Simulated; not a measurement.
## HfS2 (P-3m1): optical mode 1 Eu against strain, fitted and tested on a withheld row

System: HfS2 (P-3m1), 2 S and 1 Hf in the cell. From the study “HfS2 (P-3m1): modes against biaxial strain in the (0001) plane, that of a and b”.

Method: DFT PBE+D3(BJ), scalar-relativistic, plane waves, PAW; PAW set soft_1. Settings shared by all rows: cutoff 420 eV. With the field response the log warns that the k mesh is coarse for the force constants too, so the frequencies are to be taken as unconverged. These are harmonic frequencies at zero temperature: anharmonic shifts, linewidths and thermal expansion are left out. Spin-orbit coupling is left out, which can matter for the heavy elements here. Only the zone centre was solved, so an instability at another wavevector cannot show here.

Without the LO-TO term; optical modes are counted from below at rest and tracked from member to member by their patterns, and modes that stay within 0.3 cm⁻¹ of each other stand once; labels, where given, are those at rest; the edges not held and the atoms are relaxed in each cell.

Results; the value marked ? is withheld:

```
strain (%)  optical mode 1 Eu (cm⁻¹)
        -4                    151.70
        -3                    153.18
        -2                    153.47
        -1                         ?
         0                    151.20
         1                    148.87
         2                    145.87
         3                    142.24
         4                    138.02
```

Q: Fit the rows given and predict the optical mode 1 Eu at strain = -1 %.

**Law.** A mode that keeps its pattern shifts smoothly with strain, linearly at first; a cubic holds the slope and its change. In symbols, ω = c0 + c1 x + c2 x² + c3 x³, x in %, with optical mode 1 Eu in cm⁻¹.

**Fit.** Least squares on 8 rows gives c0 = 151.242, c1 = -1.9685, c2 = -0.39714 and c3 = 0.016163.

```
strain (%)  computed      fit  computed − fit
        -4    151.70  151.727          -0.027
        -3    153.18  153.137           0.043
        -2    153.47  153.461           0.009
         0    151.20  151.242          -0.042
         1    148.87  148.893          -0.023
         2    145.87  145.846           0.024
         3    142.24  142.199           0.041
         4    138.02  138.048          -0.028
```

At zero strain the mode shifts by -1.97 cm⁻¹, or -1.3 %, for each percent of strain.

**Prediction.** At strain = -1 % the law predicts 152.797 cm⁻¹. The computed value is 152.76 cm⁻¹, 0.037 below the prediction (under 0.1 % of it). The row lies between fitted rows, so this is an interpolation. The miss is about equal to the rms residual of the fit, 0.032.

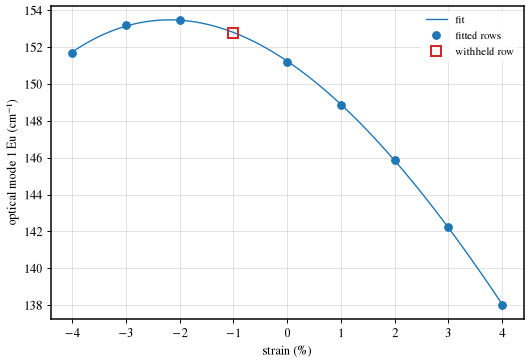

The rows, the fitted law and the withheld row.

Measured cost of this study's runs, whether or not they are used above (PBE+D3(BJ), HfS2, 3 atoms, cutoff 420 eV), all on 4 threads of Arm Neoverse V2, shared host:

| run | k-mesh | runs | wall time |
| --- | --- | --- | --- |
| cell relaxation | 9×9×6 | 1 | 12 s |
| cell relaxation | 12×12×8 | 9 | 10 to 14 s each |
| DFPT phonons | 12×12×8 | 9 | 2 to 2.7 min each |

[Logs are printed without paths, hosts, clocks, repeated set-up lines and the standing remarks that a program may print on its own settings, such as how far it seeks lower states.]

[Hosts, paths, dates, database ids (printed as entryN), source tags and the programs' standing remarks are cut or masked in the printed files.]
